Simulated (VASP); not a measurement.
# Electron bands of AgI, by element

AgI in the cubic space group F4̄3m, a = 6.473 Å. An LDA+U calculation by VASP (a plane-wave cutoff of 350 eV and 6 × 6 × 6 k-points). The size of the dots shows how much of each state lies on each element, as shares of the weight projected on atoms.

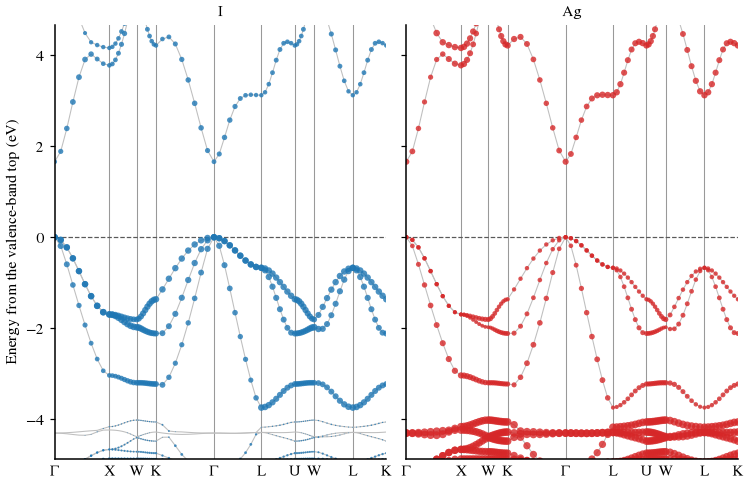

At the valence-band top, at Γ, 68 % of the weight lies on I and 32 % on Ag. At the conduction-band bottom, at Γ, 62 % of the weight lies on Ag and 38 % on I. Both band edges lie at Γ on this path. The gap is 1.66 eV and direct on this path, to within 0.01 eV. Spin–orbit coupling is left out; with I in the crystal it would split and shift some of these bands, gaps included.

Run time: 21 s on 4 MPI ranks of AMD EPYC 7R43 (Zen 3), shared host (VASP, SCF and bands, LDA+U, AgI, 2 atoms, k-mesh 6×6×6, cutoff 350 eV).
